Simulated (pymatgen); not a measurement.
# Powder pattern of TiZn₂O₄

TiZn₂O₄, tetragonal, space group P4₁22 (No. 91); a = 6.076 Å and c = 8.516 Å (computed by DFT). This is a computed pattern, not a measured one: kinematic X-ray intensities for X-rays of 0.4592 Å from 2° to 12°, with B factors of 1.2 to 1.5 Å² and neutral spherical atoms. Lines under 1 % of the strongest are left out.

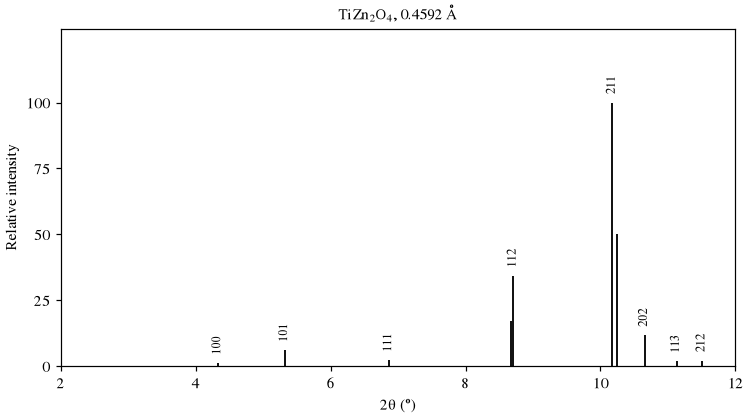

(211) dominates at 2θ = 10.18° (d = 2.589 Å). The next strongest, (103) at 10.24°, reaches 50 % of it. (211) gathers 16 equivalent planes, which helps it to its height in a powder. Three lines reach a fifth of the strongest: (112), (211) and (103). Towards low angles the pattern ends with (100) at 4.33°, from planes 6.076 Å apart.

The nine strongest lines:

```
2θ (°)  d (Å)  hkl  planes  relative intensity
  5.32  4.946  101       8                   6
  6.86  3.836  111       8                   2
  8.67  3.038  200       4                  17
  8.71  3.024  112       8                  34
 10.18  2.589  211      16                 100
 10.24  2.572  103       8                  50
 10.65  2.473  202       8                  12
 11.13  2.368  113       8                   2
 11.51  2.291  212      16                   2
```

The run (pymatgen, X-ray powder pattern, TiZn2O4) took 3.2 s on 1 thread of Arm Neoverse N1, shared host.
